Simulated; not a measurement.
# Where the states of a TiAl(111) film live

A slab of TiAl (space group Pm3̄m) with (111) faces that both end in Al, which leaves the slab with another make-up than the crystal, 17 atomic planes thick (a = 4.496 Å in the plane). Left: states weighed by their share in the top layers of the slab and the vacuum above. Right: by their share in a slice in the middle. Computed with PBEsol (a plane-wave cutoff of 420 eV and 12 × 12 × 1 k-points). Zero is the Fermi level.

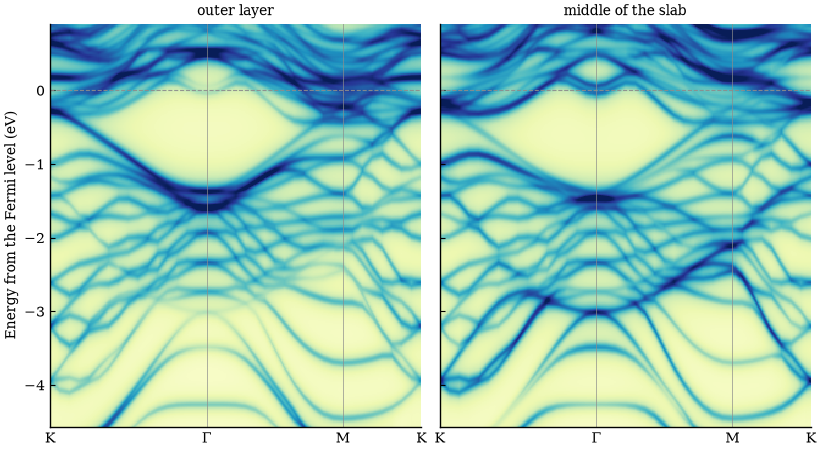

**Which states would you call surface states, and how can you tell?** Those with their weight in the outer layers and next to none in the middle, such as the level at −1.62 eV at Γ.

**Why are there so many separate lines?** The slab is 17 atomic planes thick, so each bulk band appears as a bundle of standing waves across the film.

Levels at the labelled points that keep to the outer layers:

```
point  energy (eV)  weight in the two outer regions (%)  weight in the middle region (%)
    Γ        −1.62                                   84                                2
    Γ        −1.57                                   83                                2
    K         0.17                                   84                                4
    K         0.64                                   75                                4
    M        −0.01                                   61                                4
```

For comparison, half of all levels shown have more than 34 % of their weight in the outer regions and more than 25 % in the middle one.

For this picture levels are drawn 100 meV wide (full width at half height), and joined by number between the computed points, so a crossing can look like a narrow gap; dark means much weight. Each panel has its own colour scale. Whether TiAl takes this crystal structure at room conditions isn't tested here. Spin–orbit coupling is left out.

The run (SCF, states at listed k-points and DOS, PBEsol, Ti8Al9, 17 atoms, k-mesh 12×12×1, cutoff 420 eV) took 39 s on 4 threads of Arm Neoverse V2, shared host.
